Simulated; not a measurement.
# Which axis? Three views of K₂PtBr₄

K₂PtBr₄, tetragonal, space group P4/mmm (No. 123), with a = 7.312 Å and c = 4.335 Å. Cell and atoms were relaxed with PBEsol.

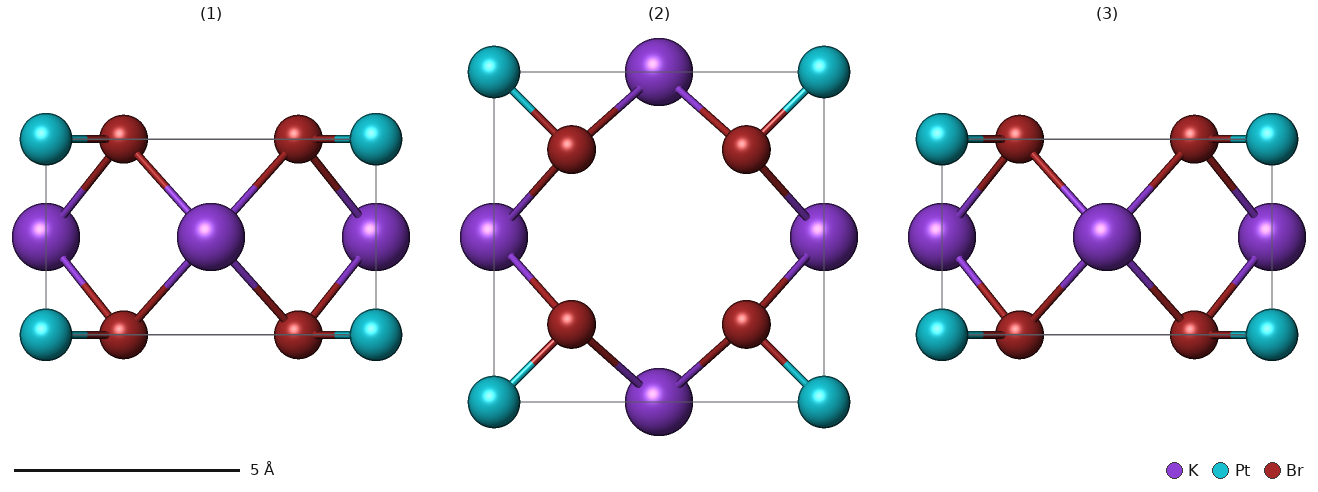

**Which panel looks down c?** Panel (2). Down c the outline of a tetragonal cell is a square, 7.31 Å on a side. The other two show rectangles of 7.31 by 4.34 Å.

Atoms that lie behind one another merge in such a view: the 20 balls drawn show at 11 places down a, 11 places down b and 12 places down c.

The run says nothing on whether this crystal structure is the stable one.

Measured cost: 56 s on 1 thread of Arm Neoverse V2, shared host (cell relaxation, PBEsol, K2PtBr4, 7 atoms, k-mesh 4×4×6, cutoff 420 eV).
